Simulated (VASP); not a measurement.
```
H Si Ga Ca
1.0
     8.16600    0.00000    0.00000
    -4.08300    7.07196    0.00000
     0.00000    0.00000    4.75337
H Si Ga Ca
3 4 4 4
Direct
  0.33185 0.15867 0.91698
  0.74735 0.74798 0.02256
  0.81786 0.14708 0.90906
  0.16440 0.33419 0.46096
  0.15282 0.82369 0.43714
  0.66864 0.33815 0.44422
  0.66404 0.82067 0.38385
  0.33033 0.15994 0.53251
  0.33717 0.67256 0.54168
  0.82402 0.15540 0.53104
  0.82618 0.66866 0.60490
  0.01413 0.01496 0.99706
  0.99617 0.48741 0.00088
  0.49369 0.00443 0.99592
  0.47896 0.48159 0.99759
```

The calculation used Kohn-Sham DFT of a periodic cell, PBE, VASP PAW PBE potentials, recommended (VASP 6.6.1).

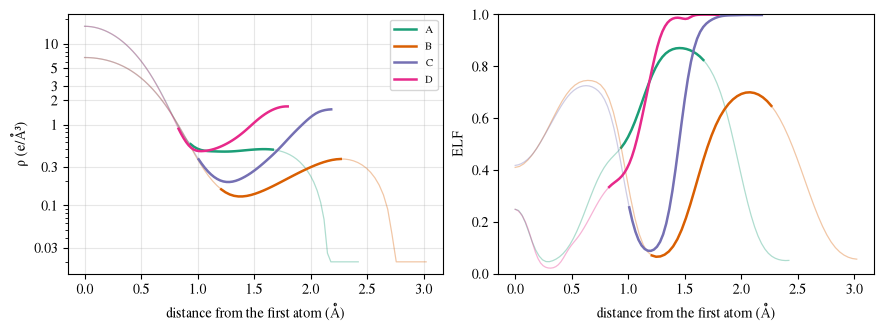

Ca$_{4}$Ga$_{4}$Si$_{4}$H$_{3}$ (cell with a defect). Valence charge density (pseudo) and electron localisation function along straight lines between neighbouring atoms. Thin, pale parts lie inside the atomic spheres.

The density is the valence pseudo-density of a PAW calculation; it isn't the true density close to the nuclei.

Which curve belongs to which contact (Ca–H, Ca–Si, Ga–H and Ga–Si)? The first atom named is at distance zero.

Answer. Curve A: Ga–Si (2.42 Å): the density is about 0.46 e/Å³ at the midpoint; the ELF peaks at about 0.85 between the atoms. Curve B: Ca–Si (3.02 Å): ρ at the midpoint is about 0.14 e/Å³; the ELF peaks at about 0.70 in the valence shell of Si, 0.9 Å from its nucleus, and is about 0.20 at the midpoint. Curve C: Ca–H (2.18 Å): ρ is about 0.26 e/Å³ halfway; the ELF climbs to about 1 towards the hydrogen. Curve D: Ga–H (1.80 Å): ρ at the midpoint is about 0.61 e/Å³; the ELF climbs to about 1 towards the hydrogen.

Run time: the PBE single point behind this (15 atoms in its input) took 15 min of wall time on one MPI rank of Intel Xeon Platinum 8488C (Sapphire Rapids). Command: `mpirun -np 1 vasp_std > vasp.out`. The host was shared, so the time is rough.
